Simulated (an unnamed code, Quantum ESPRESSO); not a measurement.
CeMg, space group Pm-3m: vibrational modes at Γ.

Level of theory: DFT PBEsol, scalar-relativistic, plane waves, PseudoDojo norm-conserving, 4f in core pseudopotentials, in Quantum ESPRESSO 7.5. Settings: cutoff 76 Ry, 8×8×8 k-mesh, Marzari-Vanderbilt occupations, smearing width 0.02 Ry, acoustic sum rule “simple”. The files freeze the 4f shell of Ce into the core, so its moment is left out.

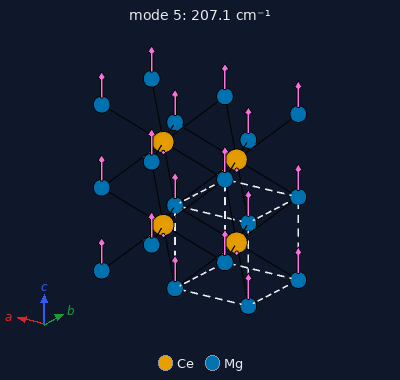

Displacement patterns of mode 5 at Γ; arrows are exaggerated. 2×1×2 cells are drawn. Some periodic images of atoms are drawn too.

Q: Describe the result.

The highest mode in this list at Γ, 207.1 cm⁻¹, is mostly motion of Mg (85 % of the kinetic energy). 2 atoms give 6 modes, of which three are translations at zero and 3 are optical. In the optical mode the centre of mass rests, so Mg takes the share M(Ce)/(M(Mg) + M(Ce)) = 85 % of the kinetic energy.

Unit eigenvectors of the mass-weighted matrix after the sum rule; no LO-TO term. Modes at Γ, with each element's share of the kinetic energy:

| mode | frequency (cm⁻¹) | symmetry | Ce % | Mg % |
| --- | --- | --- | --- | --- |
| 1 | 0.0 | acoustic | 85 | 15 |
| 2 | 0.0 | acoustic | 85 | 15 |
| 3 | 0.0 | acoustic | 85 | 15 |
| 4 | 207.1 | T1u | 15 | 85 |
| 5 | 207.1 | T1u | 15 | 85 |
| 6 | 207.1 | T1u | 15 | 85 |

Wall times in the study that this comes from, which may hold more runs than are used here (PBEsol, CeMg, 2 atoms, k-mesh 8×8×8, cutoff 76 Ry), on shared hosts:

| program | run | hardware | wall time |
| --- | --- | --- | --- |
| Quantum ESPRESSO's pw.x | SCF | 4 MPI ranks of Intel Xeon Platinum 8488C (Sapphire Rapids) | 9.2 s |
| Quantum ESPRESSO's ph.x | phonons by linear response | 4 MPI ranks of Intel Xeon Platinum 8488C (Sapphire Rapids) | 2.3 min |
| Quantum ESPRESSO's dynmat.x | zone-centre modes, IR and Raman | 1 thread of Intel Xeon Platinum 8488C (Sapphire Rapids) | 0.64 s |

Each time is that of one step. Some steps read the files of earlier runs, which need not all be listed here.

[Hosts, paths, dates, database ids (printed as entryN), source tags and the programs' standing remarks are cut or masked in the printed files.]
